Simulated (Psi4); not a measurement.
# NO2 (nitrogen dioxide), step by step

We compute a geometry optimisation (UPBE-D3(BJ)/aug-cc-pVDZ), then the harmonic vibrations, then a single-point energy (UCCSD(T)/cc-pVDZ) of NO2 (nitrogen dioxide). 

The calculation is run with Psi4 1.11.

**Experimental background.**

NIST CCCBDB quotes, for the gas: dipole moment 0.32 D.

The runs below are set against these values where they give the same quantity.

**1. Starting point**

The species is NO2 (3 atoms), meant as a doublet with charge 0. As SMILES, `[O]N=O`. The coordinates come from a GFN2-xTB relaxation. The run starts from this shape.

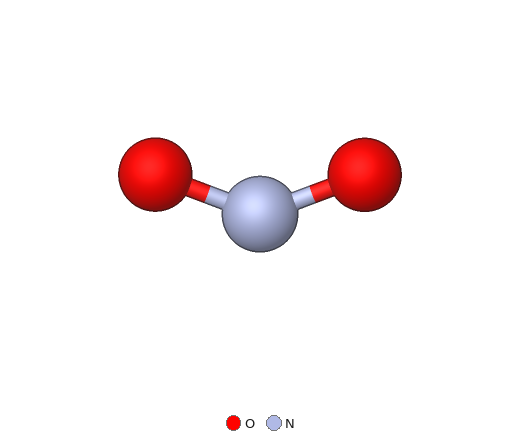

Viewed from a chosen angle; oxygen red, nitrogen light blue.

**2. A structure relaxation at UPBE-D3(BJ)/aug-cc-pVDZ (density fitting) (run 1)**

The input, job.inp:

```
memory 1600 MB

molecule geom {
  0 2
  O      0.201690    -1.092400    -0.004860
  N     -0.247880    -0.008390    -0.136210
  O      0.046180     1.100790     0.141070
  symmetry c1
}

set reference uks
set geom_maxiter 60

opt('pbe-d3(bj)/aug-cc-pVDZ')
print_variables()
```

Command:

```
$ psi4 -i job.inp -o job.out -n 1
```

job.out:

```text
Psi4 1.11 release

gradient() will perform analytic gradient computation.

   => Loading Basis Set <=

    Name: AUG-CC-PVDZ
    Role: ORBITAL
    Keyword: BASIS

   => PBE-D3(BJ): Empirical Dispersion <=

        s6 =       1.000000
        s8 =       0.787500
        a1 =       0.428900
        a2 =       4.440700

         ---------------------------------------------------------
                                   SCF
                              UKS Reference
                        1 Threads,   1525 MiB Core
         ---------------------------------------------------------

  ==> Geometry <==

    Molecular point group: c1
    Full point group: Cs

    Geometry (in Angstrom), charge = 0, multiplicity = 2:

       Center              X                  Y                   Z               Mass
    ------------   -----------------  -----------------  -----------------  -----------------
         O            0.162451480650    -1.097416111145    -0.000000000000    15.994914619570
         N           -0.295083467143    -0.008790620423    -0.000000000000    14.003074004430
         O            0.095885354911     1.105112038960     0.000000000000    15.994914619570

  Running in c1 symmetry.

  Rotational constants: A =      9.60770  B =      0.43412  C =      0.41535 [cm^-1]
  Rotational constants: A = 288031.50488  B =  13014.45013  C =  12451.82536 [MHz]
  Nuclear repulsion =   65.567001235854448

  Charge       = 0
  Multiplicity = 2
  Electrons    = 23
  Nalpha       = 12
  Nbeta        = 11

  ==> Algorithm <==

  SCF Algorithm Type is DF.
  DIIS enabled.
  MOM disabled.
  Fractional occupation disabled.
  Guess Type is SAD.
  Energy threshold   = 1.00e-08
  Density threshold  = 1.00e-08
  Integral threshold = 1.00e-12

  ==> Primary Basis <==

  Basis Set: AUG-CC-PVDZ
    Blend: AUG-CC-PVDZ
    Number of shells: 27
    Number of basis functions: 69
    Number of Cartesian functions: 75
    Spherical Harmonics?: true
    Max angular momentum: 2

  ==> DFT Potential <==

   => LibXC <=

    Version 7.1.2

   => Composite Functional: PBE-D3BJ2B <=

    PBE GGA Exchange-Correlation Functional

    Deriv               =              1
    GGA                 =           TRUE
    Meta                =          FALSE

    Exchange Hybrid     =          FALSE
    MP2 Hybrid          =          FALSE

   => Exchange Functionals <=

    1.0000     XC_GGA_X_PBE

   => Correlation Functionals <=

    1.0000     XC_GGA_C_PBE

   => LibXC Density Thresholds  <==

    XC_GGA_C_PBE:  1.00E-12
    XC_GGA_X_PBE:  1.00E-15

   => Molecular Quadrature <=

    Radial Scheme          =       TREUTLER
    Pruning Scheme         =           NONE
    Nuclear Scheme         =       TREUTLER

    Blocking Scheme        =         OCTREE
    BS radius alpha        =              1
    Pruning alpha          =              1
    Radial Points          =             75
    Spherical Points       =            302
    Total Points           =          66604
    Total Blocks           =            568
    Max Points             =            256
    Max Functions          =             69
    Weights Tolerance      =       1.00E-15

   => Loading Basis Set <=

    Name: (AUG-CC-PVDZ AUX)
    Role: JKFIT
    Keyword: DF_BASIS_SCF

  ==> Integral Setup <==

  DFHelper Memory: AOs need 0.010 GiB; user supplied 0.990 GiB.
  SCF_SUBTYPE=INCORE selected. In-core MEM_DF algorithm will be used.
  Using in-core AOs.

  ==> MemDFJK: Density-Fitted J/K Matrices <==

    J tasked:                   Yes
    K tasked:                    No
    wK tasked:                   No
    Memory [MiB]:              1013
    Algorithm:                 Core
    Schwarz Cutoff:           1E-12
    Mask sparsity (%):       0.0000
    Fitting Condition:        1E-10

   => Auxiliary Basis Set <=

  Basis Set: (AUG-CC-PVDZ AUX)
    Blend: AUG-CC-PVDZ-JKFIT
    Number of shells: 84
    Number of basis functions: 258
    Number of Cartesian functions: 303
    Spherical Harmonics?: true
    Max angular momentum: 3

  Cached 100.0% of DFT collocation blocks in 0.128 [GiB].

  Minimum eigenvalue in the overlap matrix is 7.1467462230E-04.
  Reciprocal condition number of the overlap matrix is 1.3279705810E-04.
    Using symmetric orthogonalization.

  ==> Pre-Iterations <==

  SCF Guess: Superposition of Atomic Densities via on-the-fly atomic UHF (no occupation information).

   -------------------------
    Irrep   Nso     Nmo
   -------------------------
     A         69      69
   -------------------------
    Total      69      69
   -------------------------

  ==> Iterations <==

                           Total Energy        Delta E     RMS |[F,P]|

   @DF-UKS iter SAD:  -204.79144740025691   -2.04791e+02   0.00000e+00
   @DF-UKS iter   1:  -204.84110264562688   -4.96552e-02   6.96691e-03 DIIS/ADIIS
   @DF-UKS iter   2:  -204.68290820826203    1.58194e-01   1.18591e-02 DIIS/ADIIS
   @DF-UKS iter   3:  -204.91198759652013   -2.29079e-01   2.84313e-03 DIIS/ADIIS
   @DF-UKS iter   4:  -204.92737597898272   -1.53884e-02   4.10115e-04 DIIS/ADIIS
   @DF-UKS iter   5:  -204.92768403506901   -3.08056e-04   1.24426e-04 DIIS/ADIIS
   @DF-UKS iter   6:  -204.92763830390143    4.57312e-05   1.98371e-04 DIIS/ADIIS
   @DF-UKS iter   7:  -204.92771347299015   -7.51691e-05   6.19024e-06 DIIS
   @DF-UKS iter   8:  -204.92771354948178   -7.64916e-08   1.56350e-06 DIIS
   @DF-UKS iter   9:  -204.92771355445396   -4.97218e-09   1.41259e-07 DIIS
   @DF-UKS iter  10:  -204.92771355450358   -4.96243e-11   1.99437e-08 DIIS
   @DF-UKS iter  11:  -204.92771355450449   -9.09495e-13   3.07207e-09 DIIS
  Energy and wave function converged.

  ==> Post-Iterations <==

[... 5 lines left out ...]
   @Spin Contamination Metric:   1.456039490E-03
[... 2 lines left out ...]
   @S   Expected:                5.000000000E-01
[... 43 lines left out ...]
  @DF-UKS Final Energy:  -204.92771355450449
[... 5 lines left out ...]
    Two-Electron Energy =                 162.9050675498529586
[... 2 lines left out ...]
    VV10 Nonlocal Energy =                  0.0000000000000000
[... 25 lines left out ...]
 Dipole Y            :         -0.0023125            0.0000625           -0.0022500
[... 112 lines left out ...]
	                                 ==> Convergence Check <==
[... 8 lines left out ...]
	  Convergence Criteria     1.00e-06 *    3.00e-04 *             o    1.20e-03 *             o~
[... 116 lines left out ...]
   @DF-UKS iter   0:  -204.87643107182942   -2.04876e+02   2.15288e-03
[... 2 lines left out ...]
   @DF-UKS iter   3:  -204.93059619897736   -2.77080e-03   2.78720e-04 DIIS/ADIIS
[... 2 lines left out ...]
   @DF-UKS iter   6:  -204.93072959317959   -1.02980e-05   4.52068e-06 DIIS
[... 2 lines left out ...]
   @DF-UKS iter   9:  -204.93072963923316   -1.77522e-10   4.19584e-08 DIIS
[... 10 lines left out ...]
   @Spin Contamination Metric:   1.578000580E-03
[... 2 lines left out ...]
   @S   Expected:                5.000000000E-01
[... 9 lines left out ...]
  @DF-UKS Final Energy:  -204.93072963924101
[... 5 lines left out ...]
    Two-Electron Energy =                 162.0206590884993147
[... 2 lines left out ...]
    VV10 Nonlocal Energy =                  0.0000000000000000
[... 25 lines left out ...]
 Dipole Y            :         -0.0030422            0.0000702           -0.0029719
[... 81 lines left out ...]
	                                 ==> Convergence Check <==
[... 8 lines left out ...]
	  Convergence Criteria     1.00e-06 *    3.00e-04 *             o    1.20e-03 *             o
[... 85 lines left out ...]
   @DF-UKS iter   0:  -204.90968639861060   -2.04910e+02   6.56127e-04
[... 2 lines left out ...]
   @DF-UKS iter   3:  -204.93092510307059   -1.24806e-03   5.12556e-05 DIIS
[... 2 lines left out ...]
   @DF-UKS iter   6:  -204.93092970941294   -5.90699e-07   7.77087e-07 DIIS
[... 2 lines left out ...]
   @DF-UKS iter   9:  -204.93092971100489   -6.93490e-12   8.33762e-09 DIIS
[... 10 lines left out ...]
   @S^2 Expected:                7.500000000E-01
[... 2 lines left out ...]
   @S   Observed:                5.000000000E-01
[... 12 lines left out ...]
    Nuclear Repulsion Energy =             64.1258702510490650
[... 2 lines left out ...]
    DFT Exchange-Correlation Energy =     -23.6994916280404055
[... 2 lines left out ...]
    Total Energy =                       -204.9309297110048931
[... 25 lines left out ...]
 Dipole Z            :          0.0000000            0.0000000            0.0000000
[... 82 lines left out ...]
	Measures of convergence in internal coordinates in au.
[... 73 lines left out ...]
                           Total Energy        Delta E     RMS |[F,P]|
[... 3 lines left out ...]
   @DF-UKS iter   2:  -204.93092685594260    1.11334e-05   8.67234e-05 DIIS
[... 2 lines left out ...]
   @DF-UKS iter   5:  -204.93093980149766   -9.61554e-08   2.20858e-06 DIIS
[... 2 lines left out ...]
   @DF-UKS iter   8:  -204.93093981115729   -5.34328e-12   8.63833e-09 DIIS
[... 10 lines left out ...]
   @S^2 Expected:                7.500000000E-01
[... 2 lines left out ...]
   @S   Observed:                5.000000000E-01
[... 46 lines left out ...]
    Nuclear Repulsion Energy =             64.1617039754763994
[... 2 lines left out ...]
    DFT Exchange-Correlation Energy =     -23.7001705206956750
[... 2 lines left out ...]
    Total Energy =                       -204.9309398111572875
[... 25 lines left out ...]
 Dipole Z            :         -0.0000000            0.0000000           -0.0000000
[... 2 lines left out ...]
 ------------------------------------------------------------------------------------

	total time  =          1 seconds =       0.02 minutes

         ------------------------------------------------------------
                                   SCF GRAD
         ------------------------------------------------------------

  ==> Geometry <==

    Molecular point group: c1
    Full point group: Cs

    Geometry (in Angstrom), charge = 0, multiplicity = 2:

       Center              X                  Y                   Z               Mass
    ------------   -----------------  -----------------  -----------------  -----------------
         O            0.178138406077    -1.108745831681    -0.000000000000    15.994914619570
         N           -0.330156862197    -0.009959846570    -0.000000000000    14.003074004430
         O            0.110904148034     1.117465382358     0.000000000000    15.994914619570

  Nuclear repulsion =   64.161703975476399

   => Molecular Quadrature <=

    Radial Scheme          =       TREUTLER
    Pruning Scheme         =           NONE
    Nuclear Scheme         =       TREUTLER

    Blocking Scheme        =         OCTREE
    BS radius alpha        =              1
    Pruning alpha          =              1
    Radial Points          =             75
    Spherical Points       =            302
    Total Points           =          66688
    Total Blocks           =            566
    Max Points             =            256
    Max Functions          =             69
    Weights Tolerance      =       1.00E-15

  -Total Gradient:
     Atom            X                  Y                   Z
    ------   -----------------  -----------------  -----------------
       1        0.000020268695     0.000026678593     0.000000000000
       2       -0.000043739953     0.000028333526     0.000000000000
       3        0.000010097063    -0.000055425447    -0.000000000000

	total time  =          1 seconds =       0.02 minutes

    			-----------------------------------------

    			 OPTKING 3.0: for geometry optimizations

    			        with contributions from

    			-----------------------------------------

	                            ===> Fragment 1 <==

	 Z (Atomic Numbers)          Masses                          Geom
	       8.000000            15.994915          0.33663280 -2.09522596 -0.00000000
	       7.000000            14.003074         -0.62390605 -0.01882138 -0.00000000
	       8.000000            15.994915          0.20957847  2.11170353  0.00000000

	 - Coordinate -           - BOHR/RAD -       - ANG/DEG -
	 R(1,2)           =         2.287814           1.210659
	 R(2,3)           =         2.287757           1.210629
	 B(1,2,3)         =         2.335406         133.808896

	        --- Internal Coordinate Step in ANG or DEG, aJ/ANG or AJ/DEG ---
	-------------------------------------------------------------------------------
	           Coordinate      Previous         Force          Change          New
	           ----------      --------        ------          ------        ------
	               R(1,2)       1.21066        0.00011        0.00000       1.21066
	               R(2,3)       1.21063        0.00038        0.00002       1.21065
	             B(1,2,3)     133.80890        0.00001        0.01211     133.82100
	-------------------------------------------------------------------------------

	                                 ==> Convergence Check <==

	Measures of convergence in internal coordinates in au.

	Criteria marked as inactive (o), active & met (*), and active & unmet ( ).

	----------------------------------------------------------------------------------------------
	   Step    Total Energy     Delta E     Max Force     RMS Force      Max Disp      RMS Disp
	----------------------------------------------------------------------------------------------
	  Convergence Criteria     1.00e-06 *    3.00e-04 *             o    1.20e-03 *             o
	----------------------------------------------------------------------------------------------
	     4    -204.93093981   -1.01e-05      7.71e-05 *    5.25e-05 o    2.11e-04 *    1.24e-04 o  ~
	----------------------------------------------------------------------------------------------

Next Geometry in Ang
	Fragment 1 (Ang)

	    O   0.1781012914  -1.1088045764  -0.0000000000
	    N  -0.3300811326  -0.0099625567  -0.0000000000
	    O   0.1108655331   1.1175268372   0.0000000000

    Final optimized geometry and variables:
    Molecular point group: c1
    Full point group: Cs

    Geometry (in Angstrom), charge = 0, multiplicity = 2:

    O            0.178138406077    -1.108745831681    -0.000000000000
    N           -0.330156862197    -0.009959846570    -0.000000000000
    O            0.110904148034     1.117465382358     0.000000000000

  Variable Map:
  ----------------------------------------------------------------------------
  "CURRENT ENERGY"                          =>    -204.930939811157
  "CURRENT REFERENCE ENERGY"                =>    -204.930939811157
  "DD SOLVATION ENERGY"                     =>       0.000000000000
  "DFT FUNCTIONAL TOTAL ENERGY"             =>    -204.930054410920
  "DFT TOTAL ENERGY"                        =>    -204.930939811157
  "DFT VV10 ENERGY"                         =>       0.000000000000
  "DFT XC ENERGY"                           =>     -23.700170520696
  "DISPERSION CORRECTION ENERGY"            =>      -0.000885400237
  "GRID ELECTRONS ALPHA"                    =>      12.000000484952
  "GRID ELECTRONS BETA"                     =>      11.000000469509
  "GRID ELECTRONS TOTAL"                    =>      23.000000954461
  "NUCLEAR REPULSION ENERGY"                =>      64.161703975476
  "ONE-ELECTRON ENERGY"                     =>    -406.977950599416
  "OPTIMIZATION ITERATIONS"                 =>       4.000000000000
  "PBE-D3(BJ) DISPERSION CORRECTION ENERGY" =>      -0.000885400237
  "PCM POLARIZATION ENERGY"                 =>       0.000000000000
  "PE ENERGY"                               =>       0.000000000000
  "SCF ITERATION ENERGY"                    =>    -204.930939811157
  "SCF ITERATIONS"                          =>       8.000000000000
  "SCF TOTAL ENERGY"                        =>    -204.930939811157
  "TWO-ELECTRON ENERGY"                     =>     161.586362733715
  "XC GRID RADIAL POINTS"                   =>      75.000000000000
  "XC GRID SPHERICAL POINTS"                =>     302.000000000000
  "XC GRID TOTAL POINTS"                    =>   66688.000000000000

  Array Variable Map:
  ----------------------------------------------------------------------------
  "-D GRADIENT"                             =>       0.000001154777 ... 0.000000000000 3 by 3
  "CURRENT DIPOLE"                          =>      -0.104339905716 ... -0.000000000000 1 by 3
  "CURRENT GRADIENT"                        =>       0.000020268695 ... -0.000000000000 3 by 3
  "DFT TOTAL GRADIENT"                      =>       0.000020268695 ... -0.000000000000 3 by 3
  "DISPERSION CORRECTION GRADIENT"          =>       0.000001154777 ... 0.000000000000 3 by 3
  "PBE-D3(BJ) DISPERSION CORRECTION GRADIENT" =>       0.000001154777 ... 0.000000000000 3 by 3
  "SCF DIPOLE"                              =>      -0.104339905716 ... -0.000000000000 1 by 3
  "SCF TOTAL ENERGIES"                      =>    -204.931642058408 ... -204.930939811157 1 by 9
  "SCF TOTAL GRADIENT"                      =>       0.000020268695 ... -0.000000000000 3 by 3

    Psi4 run time: 0:00:10.81

[set-up sections that repeat, and orbital energies of the middle runs, are left out above]
```

Standard output:

```text
Optimizer: Optimization complete!
```

It took 12 s on 1 thread of Intel Xeon 6975P-C (Granite Rapids), shared host; peak memory 0.37 GiB.

Step by step:

```
step  energy from the first frame kept (eV)  largest force (eV/Å)
   0                                 0.0000                2.5553
   1                                -0.0821                0.6929
   2                                -0.0875                0.0782
   3                                -0.0878                0.0029
```

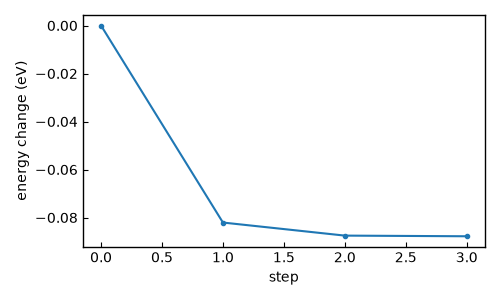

Energy along the run.

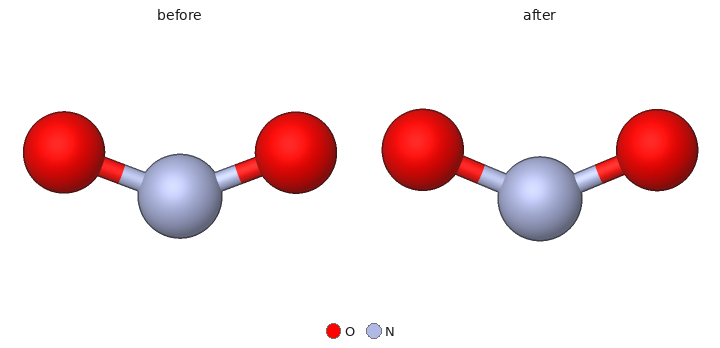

Before and after, at one scale.

After the run. Bond lengths: O1–N2 1.211 Å, N2–O3 1.211 Å. Angles: O1–N2–O3 133.8°.

(Part 1 of 2 ends here.)
